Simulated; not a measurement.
Geometry relaxation, with input and output: Ta16N (part 1 of 3)

The run: geometry relaxation of Ta16N (slab, 17 atoms in the cell). Method and program: DFT PBE, scalar-relativistic, plane waves, PAW, PAW set soft_1, no spin polarisation.

The structure derives from an entry of the Crystallography Open Database. The input holds or restrains some coordinates. Forces given for the steps count only the free coordinates. Figures and captions count atoms from 1; the log counts them from 0 in places.

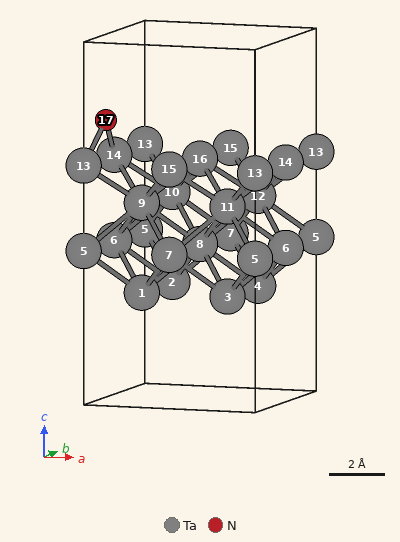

Fig. 1: The input geometry (ball-and-stick view of the cell of the calculation, with the vacuum cut short, seen slightly off an axis; atoms are numbered from 1 in the order of the input). An atom can appear more than once, as a periodic image. Near neighbours in the periodic cell (some may lie outside the picture): Ta has 4 Ta at 2.78 to 2.87 Å; Ta has 8 Ta at 2.78 to 2.87 Å; Ta has 1 N at 2.02 to 2.62 Å and 4 Ta at 2.78 Å; N has 2 Ta at 2.02 to 2.62 Å.

Input file
```yaml
crystal:
  lattice:
    - [6.6379342675, 0.0, 0.0]
    - [0.0, 6.6379342675, 0.0]
    - [0.0, 0.0, 20.2996559605]
  atoms:
    - { symbol: Ta, position: [0.25, 0.25, 0.1970476745] }
    - { symbol: Ta, position: [0.25, 0.75, 0.1970476745] }
    - { symbol: Ta, position: [0.75, 0.25, 0.1970476745] }
    - { symbol: Ta, position: [0.75, 0.75, 0.1970476745] }
    - { symbol: Ta, position: [0.0, 0.0, 0.2787970189] }
    - { symbol: Ta, position: [0.0, 0.5, 0.2787970189] }
    - { symbol: Ta, position: [0.5, 0.0, 0.2787970189] }
    - { symbol: Ta, position: [0.5, 0.5, 0.2787970189] }
    - { symbol: Ta, position: [0.25, 0.25, 0.3599139072] }
    - { symbol: Ta, position: [0.25, 0.75, 0.3599139072] }
    - { symbol: Ta, position: [0.75, 0.25, 0.3599139072] }
    - { symbol: Ta, position: [0.75, 0.75, 0.3599139072] }
    - { symbol: Ta, position: [0.0, 0.0, 0.4334879358] }
    - { symbol: Ta, position: [0.0, 0.5, 0.4334879358] }
    - { symbol: Ta, position: [0.5, 0.0, 0.4334879358] }
    - { symbol: Ta, position: [0.5, 0.5, 0.4334879358] }
    - { symbol: "N", position: [0.0625, 0.1875, 0.5093512905] }
basis:
  ecutwfc: 420
kpoints:
  mp_grid: { grid: [4, 4, 1] }
hamiltonian:
  xc: pbe
  pseudopotentials: { kind: paw, paw: { folder: soft_1 } }
scf:
  occupations: { method: gaussian, width: 0.1 }
output:
  forces: true
  eigenvalues: true
  write_density: true
  write_potential: true
  elf: true
  volumetric_format: npy
relax:
  adjacent_minimum: "off"
  f_tol: 0.025
  max_steps: 16
  constraints:
    - { sites: [0, 1, 2, 3, 4, 5, 6, 7, 8, 9, 10, 11, 12, 13, 14, 15] }
    - { sites: [16], fix: xy }
efield:
  axis: 3
  dipole_correction: true
  ramp_width: 0.04
```

Hardware: 4 threads of Intel Xeon (Granite Rapids), 32 GiB of memory available, shared host.

Launched with:
```bash
dft run input.yaml --threads 4 --pin off --max-ram 12288MiB --backend cpu --events-out ev --progress --plain --runs-dir out
```

Output
```
Engine: dft, x86_64-unknown-linux-gnu
Pseudopotentials: kind: paw
Pseudopotential: Ta, paw, valence charge 13, recommended cutoff 420 eV (normal), [file]
Pseudopotential: N, paw, valence charge 5, recommended cutoff 420 eV (normal), [file]
Functional definition: PBE
  parameter kappa = 0.804
  parameter beta = 0.06672455060314922
  exchange = pbe_x(kappa = kappa, mu = beta*pi^2/3)
  correlation = pbe_c(beta = beta)
Crystal: 17 atoms, lattice volume = 894.447 Å³
Basis set: ecut = 420 eV, 17475 PW (Γ), exchange–correlation on 90×90×288 points (8 copies of the dense FFT grid, shifted against one another)
Bands: 128, of which v1, the nominal top of the filled ones, is band 107 counted from 1 (106 counted from 0)
Symmetry: 1 space group operations
Space group: P1 (ITA 1), of the structure as read, at distance tolerance 9.6e-5 Å
k-points: 10 of 16 (time reversal used)
Non-local potential: Ta, projectors of the file, l = 0: 3, l = 1: 2, l = 2: 2, l = 3: 1
Non-local potential: N, projectors of the file, l = 0: 2, l = 1: 2, l = 2: 1
PAW form: soft (Blöchl's): semilocal exchange-correlation on the pseudo side does not see the compensation charge
PAW one-centre angular grid: Ta, 590 points (default); XC on 64 Gauss nodes
PAW one-centre angular grid: N, 110 points (default); XC on 64 Gauss nodes
Initial density: superposition of atomic densities (neutral atoms: chi_scale 0, normalization atom)
Initial wavefunctions: pseudopotential atomic-orbital guess
Functional: x = pbe(κ = 0.804, μ = 0.2195149727645171), c = pbe(β = 0.06672455060314922)
SCF iter   1: F=—  HF=-159319.048878 eV  |F-HF|=—  |Δ(HF+E_count)|=         —  Δρ=5.40e-2  dr2=1.74e2  ethr=3.10e-3  p=-0.000 e·Å  D=-9.78e-7 V/Å  ΔV_dip=0.00 eV  dr2_dipole=1.71e1  V_vac-E_F(+/−)=6.88/6.88 eV  ⟨swp⟩=9.9  Hψ=6568  notcnv=0
efield: sawtooth ramp at fractional position 0.8332 (placed from the atoms, in the widest stretch of the axis that holds none; the zero of the levels goes with the place), width 0.0400; the density the first Hamiltonian is built on has a dipole p = -0.000 e·Å; the dipole correction subtracts the counter field D = -9.78e-7 V/Å, which shifts the + side's vacuum level by +0.00 eV against the − side's; the planar-averaged density in the ramp window peaks in size at 2.2e-6 e/Å³
preconditioner: auto → LDOS  [metal: Δε(μ)=0.031 eV  Ē_g=4.516 eV  σ=0.100 eV  W_gap=0.17  n_scr=160 (ndim 8)  ℏωp=11.4 eV  f_vac=0.547  D(μ)=13.75/eV (n_scr^D=74)  β→1.0]
SCF iter   2: F=—  HF=-159334.636123 eV  |F-HF|=—  |Δ(HF+E_count)|=    1.56e1  Δρ=9.17e-2  dr2=9.56e2  ethr=3.10e-3  p=-1.121 e·Å  D=-2.27e-1 V/Å  ΔV_dip=4.60 eV  dr2_dipole=2.73e2  V_vac-E_F(+/−)=3.99/-0.62 eV  ⟨swp⟩=13.6  Hψ=6968  notcnv=0  defer=103  recentre
SCF iter   3: F=—  HF=-159304.543417 eV  |F-HF|=—  |Δ(HF+E_count)|=    3.01e1  Δρ=2.73e-2  dr2=5.54e1  ethr=3.10e-3  p=-0.203 e·Å  D=-4.10e-2 V/Å  ΔV_dip=0.83 eV  dr2_dipole=7.00e0  V_vac-E_F(+/−)=5.97/5.16 eV  ⟨swp⟩=10.2  Hψ=5998  notcnv=0  defer=80
SCF iter   4: F=—  HF=-159300.330861 eV  |F-HF|=—  |Δ(HF+E_count)|=    4.21e0  Δρ=5.11e-3  dr2=6.06e-1  ethr=3.10e-3  p=-0.072 e·Å  D=-1.46e-2 V/Å  ΔV_dip=0.30 eV  dr2_dipole=1.34e-1  V_vac-E_F(+/−)=4.89/4.59 eV  ⟨swp⟩=5.3  Hψ=2602  notcnv=0  defer=90
SCF iter   5: F=—  HF=-159300.302051 eV  |F-HF|=—  |Δ(HF+E_count)|=   2.88e-2  Δρ=2.03e-3  dr2=4.69e-1  ethr=2.85e-4  p=-0.222 e·Å  D=-4.50e-2 V/Å  ΔV_dip=0.91 eV  dr2_dipole=1.43e-1  V_vac-E_F(+/−)=4.72/3.81 eV  ⟨swp⟩=2.7  Hψ=1874  notcnv=0  defer=87
SCF iter   6: F=—  HF=-159300.284902 eV  |F-HF|=—  |Δ(HF+E_count)|=   1.71e-2  Δρ=8.44e-4  dr2=9.31e-2  ethr=2.20e-4  p=-0.241 e·Å  D=-4.87e-2 V/Å  ΔV_dip=0.99 eV  dr2_dipole=4.29e-2  V_vac-E_F(+/−)=4.71/3.72 eV  ⟨swp⟩=1.5  Hψ=1250  notcnv=0  defer=86
SCF iter   7: F=—  HF=-159300.280641 eV  |F-HF|=—  |Δ(HF+E_count)|=   4.26e-3  Δρ=4.28e-4  dr2=3.33e-2  ethr=4.37e-5  p=-0.219 e·Å  D=-4.42e-2 V/Å  ΔV_dip=0.90 eV  dr2_dipole=1.52e-2  V_vac-E_F(+/−)=4.69/3.80 eV  ⟨swp⟩=1.9  Hψ=1364  notcnv=0  defer=86
SCF iter   8: F=—  HF=-159300.279433 eV  |F-HF|=—  |Δ(HF+E_count)|=   1.21e-3  Δρ=1.85e-4  dr2=3.94e-3  ethr=1.56e-5  p=-0.185 e·Å  D=-3.74e-2 V/Å  ΔV_dip=0.76 eV  dr2_dipole=1.05e-3  V_vac-E_F(+/−)=4.70/3.94 eV  ⟨swp⟩=2.1  Hψ=1418  notcnv=0  defer=86
SCF iter   9: F=—  HF=-159300.279343 eV  |F-HF|=—  |Δ(HF+E_count)|=   8.97e-5  Δρ=4.30e-5  dr2=7.16e-5  ethr=1.85e-6  p=-0.172 e·Å  D=-3.49e-2 V/Å  ΔV_dip=0.71 eV  dr2_dipole=3.27e-5  V_vac-E_F(+/−)=4.70/3.99 eV  ⟨swp⟩=2.6  Hψ=1700  notcnv=0  defer=86
SCF iter  10: F=—  HF=-159300.279390 eV  |F-HF|=—  |Δ(HF+E_count)|=   4.65e-5  Δρ=1.70e-5  dr2=2.25e-5  ethr=7.34e-9  p=-0.168 e·Å  D=-3.39e-2 V/Å  ΔV_dip=0.69 eV  dr2_dipole=8.08e-6  V_vac-E_F(+/−)=4.70/4.01 eV  ⟨swp⟩=36.8  Hψ=17499  notcnv=0
SCF iter  11: F=-159300.279391 eV  HF=-159300.279391 eV  |F-HF|=8.22e-8  |Δ(HF+E_count)|=   8.56e-7  Δρ=5.36e-6  dr2=7.06e-7  ethr=7.34e-9  p=-0.168 e·Å  D=-3.39e-2 V/Å  ΔV_dip=0.69 eV  dr2_dipole=4.92e-8  V_vac-E_F(+/−)=4.70/4.01 eV  ⟨swp⟩=15.0  Hψ=11287  notcnv=0
SCF 1 converged in 11 iterations: F = -159300.279391 eV  dr2 = 7.06e-7
  greatest PAW one-centre occupation: 0.999 electrons in one spin orbital (limit 2), on the Ta atom at site 12 (counted from 0), in its partial waves of l = 0
relax step   1: F+E_penalty+E_count = -159300.27939052 eV  Δ(F+E_penalty+E_count) = +0.000e0 eV  max|allowed force component| = 3.834e0 eV/Å  Δτ_max = 0.0000 Å  (11 SCF iters, dr2 threshold 1.56e-5 eV, accepted)
Initial density: handed on by an earlier stage of this run
Initial wavefunctions: those handed on with the density
iter 1 solved again at ethr=1.07e-4 eV; its pass at ethr=3.10e-3 eV (dr2=2.27e-1 eV) is discarded
SCF iter   1: F=—  HF=-159300.894594 eV  |F-HF|=—  |Δ(HF+E_count)|=         —  Δρ=5.84e-3  dr2=2.46e-1  ethr=1.07e-4  p=-0.168 e·Å  D=-3.39e-2 V/Å  ΔV_dip=0.69 eV  dr2_dipole=2.62e-4  V_vac-E_F(+/−)=4.71/4.02 eV  ⟨swp⟩=2.0  Hψ=4151  notcnv=0  defer=69
efield: sawtooth ramp at fractional position 0.8332 (handed on by an earlier solve), width 0.0400; the density the first Hamiltonian is built on has a dipole p = -0.168 e·Å; the dipole correction subtracts the counter field D = -3.39e-2 V/Å, which shifts the + side's vacuum level by +0.69 eV against the − side's; the planar-averaged density in the ramp window peaks in size at 7.0e-6 e/Å³
preconditioner: auto → LDOS  [metal: Δε(μ)=0.047 eV  Ē_g=3.565 eV  σ=0.100 eV  W_gap=0.26  n_scr=160 (ndim 8)  ℏωp=11.4 eV  f_vac=0.555  D(μ)=16.58/eV (n_scr^D=90)  β→1.0]
SCF iter   2: F=—  HF=-159300.852937 eV  |F-HF|=—  |Δ(HF+E_count)|=   4.17e-2  Δρ=1.75e-3  dr2=3.55e-2  ethr=1.07e-4  p=-0.082 e·Å  D=-1.65e-2 V/Å  ΔV_dip=0.33 eV  dr2_dipole=2.13e-3  V_vac-E_F(+/−)=4.35/4.01 eV  ⟨swp⟩=3.0  Hψ=2536  notcnv=0  defer=69
SCF iter   3: F=—  HF=-159300.846526 eV  |F-HF|=—  |Δ(HF+E_count)|=   6.41e-3  Δρ=4.03e-4  dr2=2.66e-3  ethr=1.67e-5  p=-0.103 e·Å  D=-2.09e-2 V/Å  ΔV_dip=0.42 eV  dr2_dipole=1.76e-6  V_vac-E_F(+/−)=4.44/4.01 eV  ⟨swp⟩=3.0  Hψ=2561  notcnv=0  defer=69
SCF iter   4: F=—  HF=-159300.846032 eV  |F-HF|=—  |Δ(HF+E_count)|=   4.94e-4  Δρ=9.32e-5  dr2=1.97e-4  ethr=1.25e-6  p=-0.100 e·Å  D=-2.03e-2 V/Å  ΔV_dip=0.41 eV  dr2_dipole=2.75e-5  V_vac-E_F(+/−)=4.42/4.01 eV  ⟨swp⟩=2.9  Hψ=2073  notcnv=0  defer=69
SCF iter   5: F=-159300.846028 eV  HF=-159300.846033 eV  |F-HF|=4.82e-6  |Δ(HF+E_count)|=   4.71e-7  Δρ=2.49e-5  dr2=1.22e-5  ethr=4.69e-8  p=-0.100 e·Å  D=-2.03e-2 V/Å  ΔV_dip=0.41 eV  dr2_dipole=2.39e-6  V_vac-E_F(+/−)=4.42/4.01 eV  ⟨swp⟩=24.2  Hψ=13845  notcnv=0
SCF 2 converged in 5 iterations: F = -159300.846028 eV  dr2 = 1.22e-5
relax step   2: F+E_penalty+E_count = -159300.84602794 eV  Δ(F+E_penalty+E_count) = -5.666e-1 eV  max|allowed force component| = 1.761e0 eV/Å  Δτ_max = 0.1950 Å  (5 SCF iters, dr2 threshold 1.00e-4 eV, accepted)
SCF iter   1: F=—  HF=-159300.893789 eV  |F-HF|=—  |Δ(HF+E_count)|=         —  Δρ=8.89e-4  dr2=5.71e-3  ethr=2.74e-5  p=-0.100 e·Å  D=-2.03e-2 V/Å  ΔV_dip=0.41 eV  dr2_dipole=3.23e-6  V_vac-E_F(+/−)=4.42/4.01 eV  ⟨swp⟩=2.0  Hψ=2354  notcnv=0  defer=22
efield: sawtooth ramp at fractional position 0.8332 (handed on by an earlier solve), width 0.0400; the density the first Hamiltonian is built on has a dipole p = -0.100 e·Å; the dipole correction subtracts the counter field D = -2.03e-2 V/Å, which shifts the + side's vacuum level by +0.41 eV against the − side's; the planar-averaged density in the ramp window peaks in size at 6.8e-6 e/Å³
preconditioner: auto → LDOS  [metal: Δε(μ)=0.041 eV  Ē_g=3.559 eV  σ=0.100 eV  W_gap=0.23  n_scr=160 (ndim 8)  ℏωp=11.4 eV  f_vac=0.556  D(μ)=16.38/eV (n_scr^D=82)  β→1.0]
SCF iter   2: F=—  HF=-159300.892626 eV  |F-HF|=—  |Δ(HF+E_count)|=   1.16e-3  Δρ=3.04e-4  dr2=1.19e-3  ethr=2.68e-6  p=-0.087 e·Å  D=-1.76e-2 V/Å  ΔV_dip=0.36 eV  dr2_dipole=9.41e-5  V_vac-E_F(+/−)=4.37/4.01 eV  ⟨swp⟩=3.0  Hψ=2715  notcnv=0  defer=24
SCF iter   3: F=—  HF=-159300.892400 eV  |F-HF|=—  |Δ(HF+E_count)|=   2.26e-4  Δρ=7.44e-5  dr2=8.33e-5  ethr=5.60e-7  p=-0.091 e·Å  D=-1.83e-2 V/Å  ΔV_dip=0.37 eV  dr2_dipole=2.43e-8  V_vac-E_F(+/−)=4.38/4.01 eV  ⟨swp⟩=3.0  Hψ=2417  notcnv=0  defer=24
SCF iter   4: F=-159300.892388 eV  HF=-159300.892392 eV  |F-HF|=4.02e-6  |Δ(HF+E_count)|=   8.39e-6  Δρ=1.70e-5  dr2=6.25e-6  ethr=3.91e-8  p=-0.090 e·Å  D=-1.82e-2 V/Å  ΔV_dip=0.37 eV  dr2_dipole=1.04e-6  V_vac-E_F(+/−)=4.38/4.01 eV  ⟨swp⟩=22.9  Hψ=14524  notcnv=0
SCF 3 converged in 4 iterations: F = -159300.892388 eV  dr2 = 6.25e-6
relax step   3: F+E_penalty+E_count = -159300.89238789 eV  Δ(F+E_penalty+E_count) = -4.636e-2 eV  max|allowed force component| = 1.323e0 eV/Å  Δτ_max = 0.0300 Å  (4 SCF iters, dr2 threshold 1.00e-4 eV, accepted)
SCF iter   1: F=—  HF=-159300.959026 eV  |F-HF|=—  |Δ(HF+E_count)|=         —  Δρ=2.61e-3  dr2=5.08e-2  ethr=2.32e-4  p=-0.090 e·Å  D=-1.82e-2 V/Å  ΔV_dip=0.37 eV  dr2_dipole=1.67e-4  V_vac-E_F(+/−)=4.38/4.01 eV  ⟨swp⟩=2.9  Hψ=2436  notcnv=0  defer=66
efield: sawtooth ramp at fractional position 0.8332 (handed on by an earlier solve), width 0.0400; the density the first Hamiltonian is built on has a dipole p = -0.090 e·Å; the dipole correction subtracts the counter field D = -1.82e-2 V/Å, which shifts the + side's vacuum level by +0.37 eV against the − side's; the planar-averaged density in the ramp window peaks in size at 6.4e-6 e/Å³
preconditioner: auto → LDOS  [metal: Δε(μ)=0.028 eV  Ē_g=3.590 eV  σ=0.100 eV  W_gap=0.15  n_scr=160 (ndim 8)  ℏωp=11.4 eV  f_vac=0.556  D(μ)=16.36/eV (n_scr^D=82)  β→1.0]
SCF iter   2: F=—  HF=-159300.948301 eV  |F-HF|=—  |Δ(HF+E_count)|=   1.07e-2  Δρ=9.50e-4  dr2=1.14e-2  ethr=2.38e-5  p=-0.051 e·Å  D=-1.04e-2 V/Å  ΔV_dip=0.21 eV  dr2_dipole=1.12e-3  V_vac-E_F(+/−)=4.22/4.01 eV  ⟨swp⟩=3.0  Hψ=2622  notcnv=0  defer=66
SCF iter   3: F=—  HF=-159300.945676 eV  |F-HF|=—  |Δ(HF+E_count)|=   2.62e-3  Δρ=2.02e-4  dr2=6.46e-4  ethr=5.36e-6  p=-0.062 e·Å  D=-1.25e-2 V/Å  ΔV_dip=0.25 eV  dr2_dipole=4.66e-6  V_vac-E_F(+/−)=4.27/4.01 eV  ⟨swp⟩=3.0  Hψ=2353  notcnv=0  defer=66
SCF iter   4: F=-159300.945519 eV  HF=-159300.945576 eV  |F-HF|=5.72e-5  |Δ(HF+E_count)|=   9.96e-5  Δρ=5.14e-5  dr2=6.44e-5  ethr=4.69e-8  p=-0.060 e·Å  D=-1.22e-2 V/Å  ΔV_dip=0.25 eV  dr2_dipole=1.38e-5  V_vac-E_F(+/−)=4.26/4.01 eV  ⟨swp⟩=23.9  Hψ=14659  notcnv=0
SCF 4 converged in 4 iterations: F = -159300.945519 eV  dr2 = 6.44e-5
  greatest PAW one-centre occupation: 0.999 electrons in one spin orbital (limit 2), on the Ta atom at site 5 (counted from 0), in its partial waves of l = 0
relax step   4: F+E_penalty+E_count = -159300.94551899 eV  Δ(F+E_penalty+E_count) = -5.313e-2 eV  max|allowed force component| = 1.657e-1 eV/Å  Δτ_max = 0.0883 Å  (4 SCF iters, dr2 threshold 1.00e-4 eV, accepted)
```
